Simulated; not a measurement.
**Run report: Sr, single-point calculation**

The run: single-point calculation of Sr (4 atoms in the cell). Method and program: DFT PBE, scalar-relativistic, plane waves, PAW, no spin polarisation.

The structure was made by a generator, so it may or may not be a known phase. Figures and captions count atoms from 1; the log counts them from 0 in places.

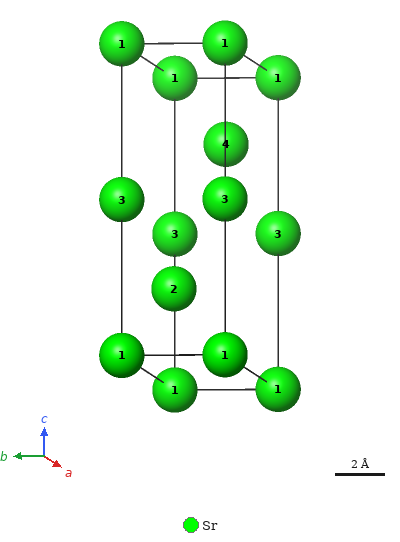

*The structure as given in the input (spheres-only view of the cell of the calculation, seen at an oblique angle; atoms are numbered from 1 in the order of the input). An atom can appear more than once, as a periodic image.*

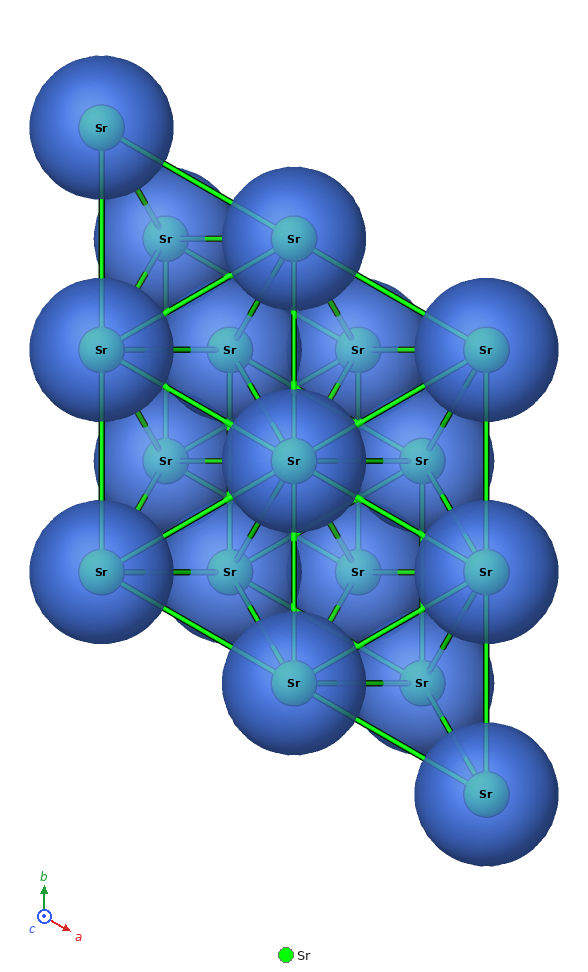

*Isosurface of the valence charge density (pseudo) at 0.1 e/Å³ (blue), seen along the c axis. Sticks mark near contacts. The outline is the cell set on symmetry axes.*

At this value the density breaks into separate islands; it holds about 80 % of the electrons treated as valence (semicore included). It is pinched off along the Sr–Sr (4.26 Å) contacts. On the grid the lowest density along these lines, outside the cores, is 0.04 e/Å³ (Sr–Sr, 4.26 Å). In a PAW calculation such maps are meaningful between the atoms, not at the nuclei.

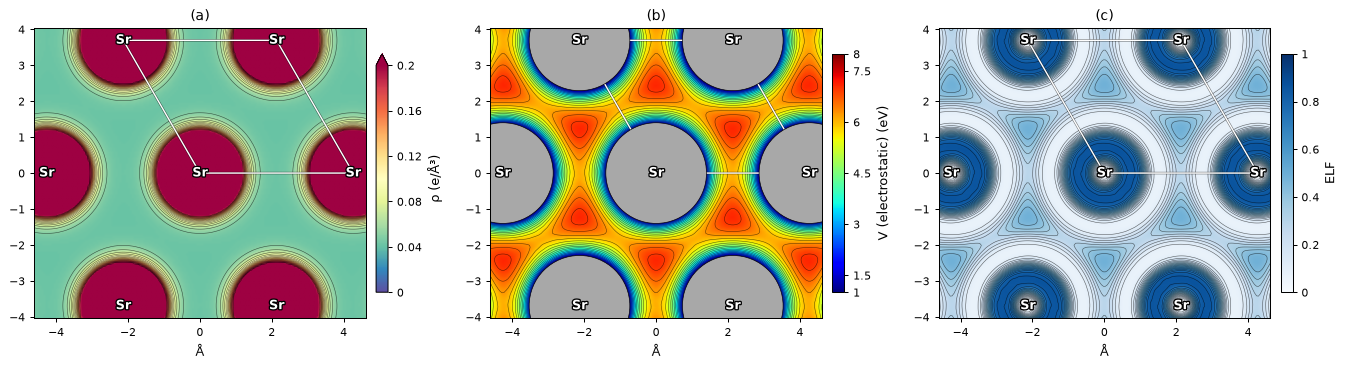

*(a) valence charge density (pseudo); (b) electrostatic potential (local pseudopotential plus Hartree) felt by an electron; (c) ELF on the (001) plane of the conventional cell. Grey discs, where drawn, cover atomic cores.*

The section cuts through Sr sites. Sr–Sr (4.26 Å): the density is about 0.04 e/Å³ at the midpoint; the ELF is about 0.30 at the midpoint (no localised pair between them). Away from the nuclei the density in this plane falls to 0.04 e/Å³ at its lowest. The strong features right at Sr lie inside the PAW spheres (semicore, d or f shells) and say nothing about bonding. Outside the cores the potential energy rises away from the atoms and is highest about 2.4 Å from the nearest atoms; outside the discs it spans about 5 eV, and its zero is arbitrary.

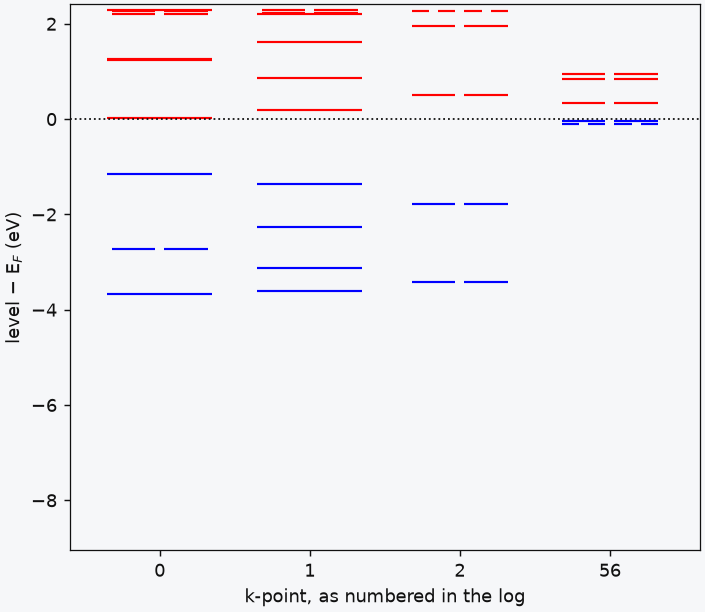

*Kohn–Sham levels near the Fermi level (dotted) at the few k-points that the log prints; levels within 0.02 eV of each other stand side by side.*

The system is metallic on the full mesh.

The input that produced these results follows, with the program's output.

**Input**
```yaml
crystal:
  lattice:
    - [4.2643625878, 0.0, 0.0]
    - [-2.1321812939, 3.693046332, 0.0]
    - [0.0, 0.0, 13.9767742063]
  atoms:
    - { symbol: Sr, position: [0.0, 0.0, 0.0] }
    - { symbol: Sr, position: [0.3333333333, 0.6666666667, 0.25] }
    - { symbol: Sr, position: [0.0, 0.0, 0.5] }
    - { symbol: Sr, position: [0.6666666667, 0.3333333333, 0.75] }
basis:
  ecutwfc: 420
kpoints:
  mp_grid: { grid: [12, 12, 4] }
  band_path:
    path:
      - [[0.0, 0.0, 0.0], [0.5, 0.0, 0.0], [0.33333333, 0.33333333, 0.0], [0.0, 0.0, 0.0], [0.0, 0.0, 0.5], [0.5, 0.0, 0.5], [0.33333333, 0.33333333, 0.5], [0.0, 0.0, 0.5]]
      - [[0.5, 0.0, 0.5], [0.5, 0.0, 0.0]]
      - [[0.33333333, 0.33333333, 0.5], [0.33333333, 0.33333333, 0.0]]
    npoints: 14
hamiltonian:
  xc: pbe
scf:
  occupations: { method: gaussian, width: 0.1 }
  n_extra_bands: 10
output:
  forces: true
  stress: true
  eigenvalues: true
  populations: true
  dos: { projected: true, de: 0.02, nscf_kmesh: { grid: [15, 15, 5] } }
  bader: true
  write_density: true
  write_potential: true
  elf: true
  volumetric_format: npy
```

Launched with:
```bash
dft run input.yaml --threads 1 --pin off --max-ram 2560MiB --backend cpu --events-out ev --progress --plain --runs-dir out
```

**What the program printed**
```
scf.n_extra_bands = 10 over 20 filled bands (N_el = 40.0): the run solves 30 bands
Engine: dft, x86_64-unknown-linux-gnu
Pseudopotentials: kind: paw
Pseudopotential: Sr, paw, valence charge 10, recommended cutoff 420 eV (normal), Sr.paw
Functional definition: PBE
  parameter kappa = 0.804
  parameter beta = 0.06672455060314922
  exchange = pbe_x(kappa = kappa, mu = beta*pi^2/3)
  correlation = pbe_c(beta = beta)
Crystal: 4 atoms, lattice volume = 220.113 Å³
Basis set: ecut = 420 eV, 4301 PW (Γ), exchange–correlation on 60×60×192 points (8 copies of the dense FFT grid, shifted against one another)
Bands: 30, of which v1, the nominal top of the filled ones, is band 20 counted from 1 (19 counted from 0)
Symmetry: 24 space group operations
Space group: P63/mmc (ITA 194), of the structure as read, at distance tolerance 6.0e-5 Å
k-points: 57 of 576
Non-local potential: Sr, projectors of the file, l = 0: 3, l = 1: 2, l = 2: 2
PAW form: soft (Blöchl's): semilocal exchange-correlation on the pseudo side does not see the compensation charge
PAW one-centre angular grid: Sr, 110 points (default); XC on 64 Gauss nodes
Initial density: superposition of atomic densities (neutral atoms: chi_scale 0, normalization atom), corrected by the library's trained network
Initial wavefunctions: pseudopotential atomic-orbital guess
Functional: x = pbe(κ = 0.804, μ = 0.2195149727645171), c = pbe(β = 0.06672455060314922)
SCF iter   1: F=—  HF=-14176.889216 eV  |F-HF|=—  |Δ(HF+E_count)|=         —  Δρ=1.39e-3  dr2=9.56e-3  ethr=1.77e-3  ⟨swp⟩=10.6  Hψ=10504  notcnv=0
preconditioner: auto → Kerker (q_TF=auto, 2.053 Å⁻¹)  [metal: Δε(μ)=0.005 eV  Ē_g=2.589 eV  σ=0.100 eV  W_gap=0.03  n_scr=38 (ndim 8)  ℏωp=7.1 eV  f_vac=0.000  D(μ)=4.95/eV (n_scr^D=38)]
SCF iter   2: F=—  HF=-14176.890489 eV  |F-HF|=—  |Δ(HF+E_count)|=   1.27e-3  Δρ=9.75e-4  dr2=5.24e-3  ethr=2.39e-5  ⟨swp⟩=2.7  Hψ=3056  notcnv=0
SCF iter   3: F=—  HF=-14176.889921 eV  |F-HF|=—  |Δ(HF+E_count)|=   5.68e-4  Δρ=3.11e-4  dr2=4.80e-4  ethr=1.31e-5  ⟨swp⟩=1.0  Hψ=1554  notcnv=0
SCF iter   4: F=—  HF=-14176.889813 eV  |F-HF|=—  |Δ(HF+E_count)|=   1.08e-4  Δρ=1.18e-4  dr2=1.77e-5  ethr=1.20e-6  ⟨swp⟩=1.4  Hψ=1593  notcnv=0
SCF iter   5: F=—  HF=-14176.889545 eV  |F-HF|=—  |Δ(HF+E_count)|=   2.68e-4  Δρ=1.91e-5  dr2=9.34e-7  ethr=4.42e-8  ⟨swp⟩=2.9  Hψ=2631  notcnv=0
SCF iter   6: F=-14176.889545 eV  HF=-14176.889545 eV  |F-HF|=2.83e-8  |Δ(HF+E_count)|=   1.49e-8  Δρ=4.99e-6  dr2=9.72e-8  ethr=2.50e-10  ⟨swp⟩=17.2  Hψ=14466  notcnv=0
SCF 1 converged in 6 iterations: F = -14176.889545 eV  dr2 = 9.72e-8
  greatest PAW one-centre occupation: 0.988 electrons in one spin orbital (limit 2), on the Sr atom at site 3 (counted from 0), in its partial waves of l = 0
NSCF: frozen V_eff on 129 k-points
NSCF: frozen V_eff on 81 k-points
SCF converged after 6 iterations
Free energy (F): -14176.889545 eV
Harris-Foulkes:  -14176.889545 eV  (|F-HF|=2.83e-8)
Internal energy: -14176.864700 eV  (E = F + TS)
E sigma→0 (E₀):  -14176.877122 eV
Entropy (-TS):   -0.024845 eV (-6.211 meV/atom)
Fermi energy:    5.085068 eV
--- Per-component energies (eV) ---
  E_band       = -545.216661
  E_kinetic    = 965.737355
  E_local      = -3084.303650  (includes V_loc(G=0)·N_el)
  E_nonlocal   = 811.479440
  E_hartree    = 780.862159
  E_xc         = -684.927593
  E_vxc        = -637.014835  (∫ρ·V_xc dr)
  E_paw        = -10778.871773  (= ΣΔE_a)
  E_vpaw       = -162.849953  (= ΣTr[D̂ρ^β])
  E_aug_tail   = -0.000005  (compensation charges beyond the density's cutoff)
  E_ewald      = -2186.840633
  E_smearing   = -0.024845  (= −TS)
  E_closure    = -0.000000  (closes the sum)
  Σ components = -14176.889545   (vs F -14176.889545, Δ=0.00e0)
--- Forces (eV/Å), atoms counted from 1 ---
  atom   1  Sr    -0.00000000    -0.00000000     0.00000000
  atom   2  Sr     0.00000000     0.00000000     0.00000000
  atom   3  Sr     0.00000000    -0.00000000     0.00000000
  atom   4  Sr     0.00000000    -0.00000000     0.00000000
  max |Σ_I F_I| component: 2.78e-17 eV/Å
--- Stress (GPa, compression-positive) ---
       -0.000826      -0.000000       0.000000
       -0.000000      -0.000826       0.000000
        0.000000       0.000000       0.000635
  P = ⅓ Tr σ = -0.0003 GPa (-0.003 kbar)
--- Band table (eV; the first three rows and the last of 57) ---
  k-point 0: bands = ["-31.5195", "-31.5139", "-31.5111", "-31.5056", "-13.6018", "-13.5085", "-13.5037", "-13.4363", "-13.4363", "-13.4237", "-13.4237", "-13.4225", "-13.4225", "-13.4099", "-13.4099", "-13.4076", "1.4212", "2.3559", "2.3581", "3.9348", "5.1118", "6.3170", "6.3373", "7.2866", "7.2866", "7.3542", "7.3542", "7.3832", "7.5717", "7.5717"]
  k-point 1: bands = ["-31.5190", "-31.5155", "-31.5096", "-31.5061", "-13.5946", "-13.5431", "-13.4687", "-13.4353", "-13.4353", "-13.4282", "-13.4282", "-13.4180", "-13.4180", "-13.4152", "-13.4109", "-13.4109", "1.4839", "1.9657", "2.8154", "3.7308", "5.2708", "5.9522", "6.7010", "7.2897", "7.3104", "7.3104", "7.3707", "7.3707", "7.5412", "7.5412"]
  k-point 2: bands = ["-31.5176", "-31.5176", "-31.5075", "-31.5075", "-13.5741", "-13.5741", "-13.4367", "-13.4367", "-13.4324", "-13.4324", "-13.4324", "-13.4324", "-13.4137", "-13.4137", "-13.4137", "-13.4137", "1.6688", "1.6688", "3.2988", "3.2988", "5.5917", "5.5917", "7.0406", "7.0406", "7.3633", "7.3633", "7.3633", "7.3633", "7.5415", "7.5415"]
  k-point 56: bands = ["-31.5034", "-31.5034", "-31.5006", "-31.5006", "-13.5601", "-13.5601", "-13.5509", "-13.5509", "-13.5280", "-13.5280", "-13.5201", "-13.5201", "-13.4596", "-13.4596", "-13.4579", "-13.4579", "4.9766", "4.9766", "4.9795", "4.9795", "5.0350", "5.0350", "5.4162", "5.4162", "5.9271", "5.9271", "6.0287", "6.0287", "7.6144", "7.6144"]
--- Löwdin populations: 4 sites ---
  site symbol       q [e]
     0     Sr      9.5663
     1     Sr      9.5656
     2     Sr      9.5663
     3     Sr      9.5656
  spilling = 0.043406 (of n_electrons = 40.000000)
--- Bader charges: 4 sites ---
  site symbol  charge [e]  shift [e]
     0     Sr     -0.0161     0.0000
     1     Sr      0.0161     0.0000
     2     Sr     -0.0161     0.0000
     3     Sr      0.0161     0.0000
  estimated error of the sums over rays = 2.1e-4 e
```

**File bader_charges.tsv**
```
# site	symbol	x_ang	y_ang	z_ang	partial_charge_e	electrons	volume_ang3	relative_density_drop	shared_charge_e	partial_wave_shift_e
# quadrature_error_electrons = 2.1e-4
0	Sr	0.0000	0.0000	0.0000	-0.01609	38.01609	55.40	-	-0.01609	0.00000
1	Sr	0.0000	2.4620	3.4942	0.01609	37.98391	54.65	-	0.01609	0.00000
2	Sr	0.0000	0.0000	6.9884	-0.01609	38.01609	55.40	-	-0.01609	0.00000
3	Sr	2.1322	1.2310	10.4826	0.01609	37.98391	54.65	-	0.01609	0.00000
```

**File populations.tsv**
```
# site	symbol	l	j	q
# orbitals = lowdin
# n_electrons = 40.000000
# spilling = 0.043406
0	Sr	0_4S	-	1.996233
0	Sr	0_5S	-	1.571755
0	Sr	1_4P	-	5.998267
1	Sr	0_4S	-	1.996228
1	Sr	0_5S	-	1.571164
1	Sr	1_4P	-	5.998234
2	Sr	0_4S	-	1.996233
2	Sr	0_5S	-	1.571755
2	Sr	1_4P	-	5.998267
3	Sr	0_4S	-	1.996228
3	Sr	0_5S	-	1.571164
3	Sr	1_4P	-	5.998234
```

**Results in brief**

| quantity | value |
| --- | --- |
| outcome | converged |
| space group (tolerance 0.01 Å) | P6₃/mmc (194) |
| electrons treated | 40 |
| free energy | −14176.8895 eV |
| Fermi energy | 5.085 eV |
| gap on the k-point mesh | none (metallic) |
| pressure | 0.00 GPa |
| largest force (length of the vector) | under 0.001 eV/Å |
| hardware | 1 thread of Intel Xeon @ 2.70GHz, 189 GiB of memory available, shared host |
| wall time | 60 s |
| peak memory | 0.77 GiB |
